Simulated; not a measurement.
# Bands of MoS₂ along high-symmetry lines by PBEsol, PBE and PBE+U

MoS₂ (space group P6₃/mmc, No. 194), a = 3.169 Å and c = 12.324 Å. The same cell and path were run with PBEsol, PBE and PBE+U. Each set has its zero at its own valence-band top.

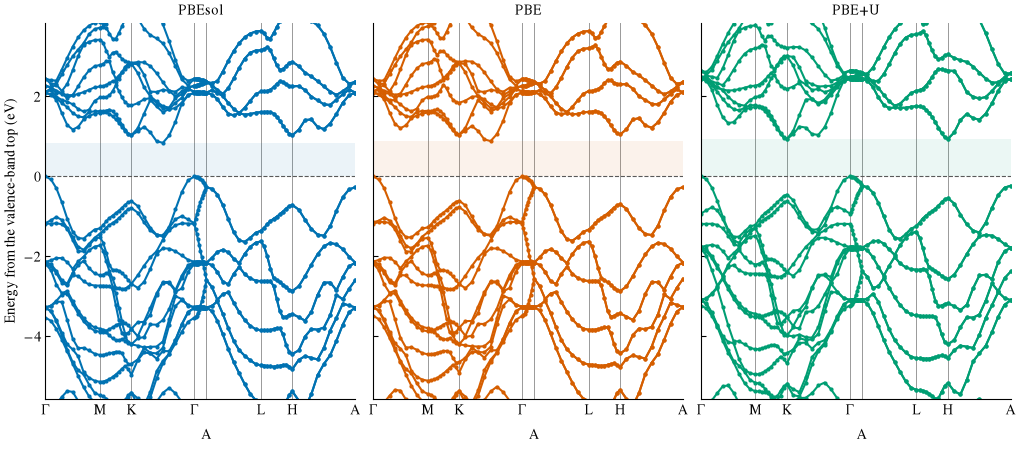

| functional | gap on the path (eV) | smallest vertical gap (eV) | valence top | conduction bottom |
| --- | --- | --- | --- | --- |
| PBEsol | 0.84 | 1.65 | Γ | between K and Γ (about 50 % of the way from K) |
| PBE | 0.88 | 1.65 | Γ | between K and Γ (about 50 % of the way from K) |
| PBE+U | 0.94 | 1.39 | Γ | K |

PBE+U gives the widest gap on this path, 0.94 eV, and PBEsol the narrowest, 0.84 eV: 0.10 eV apart. The place of a band edge changes with the functional, as the table shows. The run leaves out spin–orbit coupling, which splits some of these bands by up to a few tenths of an eV.

Unless a measurement is named, the values are calculated.

What the underlying runs cost (SCF, bands and DOS, MoS2, 6 atoms, k-mesh 12×12×2, cutoff 420 eV, dense mesh 18×18×4), all on 4 threads of Intel Xeon Platinum 8488C (Sapphire Rapids), shared host:

| level | wall time |
| --- | --- |
| PBE | 6.4 s |
| PBE+U | 6.5 s |
| PBEsol | 5.6 s |
